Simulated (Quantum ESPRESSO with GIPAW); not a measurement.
# Parts of the ¹⁷O shielding in ZrO₂

ZrO₂ (space group Pca2₁, No. 29). Shieldings were computed by the GIPAW method with PBEsol in Quantum ESPRESSO, after the atoms had been relaxed in the given cell. The method adds up four parts: the currents of the core electrons, of the valence electrons as smooth waves, and two corrections for what these waves miss close to the nucleus, one diamagnetic and one paramagnetic.

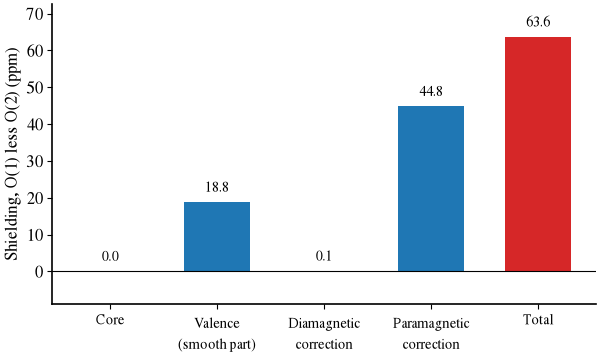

| site | neighbours | core | valence | diamagnetic corr. | paramagnetic corr. | shielding (ppm) |
| --- | --- | --- | --- | --- | --- | --- |
| O(2) | three Zr at 2.04 to 2.15 Å | 270.5 | −62.5 | 17.6 | −423.9 | −198.3 |
| O(1) | four Zr at 2.13 to 2.26 Å | 270.5 | −43.7 | 17.7 | −379.1 | −134.6 |

O(1) is shielded by 63.6 ppm more than O(2). Most of this, 44.8 ppm, comes from the paramagnetic correction. The core, though it shields strongly, is taken from the free atom and drops out of the difference. Paramagnetic currents need empty states that the field can mix in, so they answer to bonding far more than diamagnetic ones do. This is not the usual form of ZrO₂, which has the space group P2₁/c.

Measured cost of this study's runs, whether or not they are used above (PBEsol, ZrO2, 12 atoms, k-mesh 4×4×4, cutoff 55 Ry), all on 4 MPI ranks of Arm Neoverse V1, shared host:

| program | run | wall time |
| --- | --- | --- |
| Quantum ESPRESSO | SCF | 1.9 min |
| Quantum ESPRESSO's gipaw.x | NMR shieldings | 11 min |

Each time is that of one step. Some steps read the files of earlier runs, which need not all be listed here.

[This study's Quantum ESPRESSO runs used a patched development version (8.0dev).]
